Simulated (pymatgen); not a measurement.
# Simulated neutron powder pattern of PdGe

PdGe, orthorhombic, space group Pnma (No. 62), with a = 5.782 Å, b = 3.481 Å and c = 6.259 Å. The neutron powder pattern was calculated from the crystal structure from 10° to 45° for neutrons of 1.5402 Å (kinematic theory, the nuclei alone scatter, a B factor of 0.8 Å²). Lines under 0.5 % of the strongest are left out.

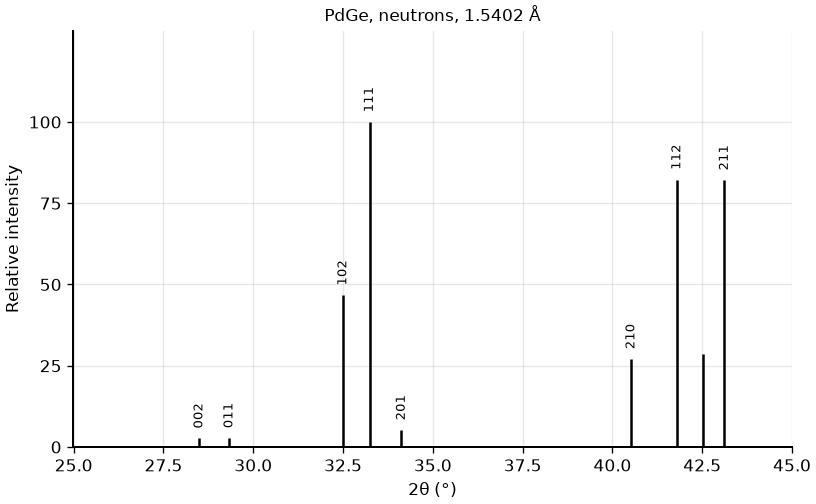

The strongest line is (111) at 2θ = 33.24°, which by Bragg's law belongs to a spacing of 2.692 Å. The next strongest, (112) at 41.80°, reaches 82 % of it. Six lines reach a fifth of the strongest: (102), (111), (210), (112), (202) and (211). Towards low angles the pattern ends with (002) at 28.49°, from planes 3.130 Å apart.

```
2θ (°)  d (Å)  hkl  planes  relative intensity
 28.49  3.130  002       2                   3
 29.33  3.042  011       4                   3
 32.50  2.752  102       4                  47
 33.24  2.692  111       8                 100
 34.13  2.625  201       4                   5
 40.52  2.224  210       4                  27
 41.80  2.159  112       8                  82
 42.52  2.124  202       4                  28
 43.12  2.096  211       8                  82
```

Measured cost: 2.8 s on 1 thread of Arm Neoverse N1, shared host (pymatgen, neutron powder pattern, GePd).
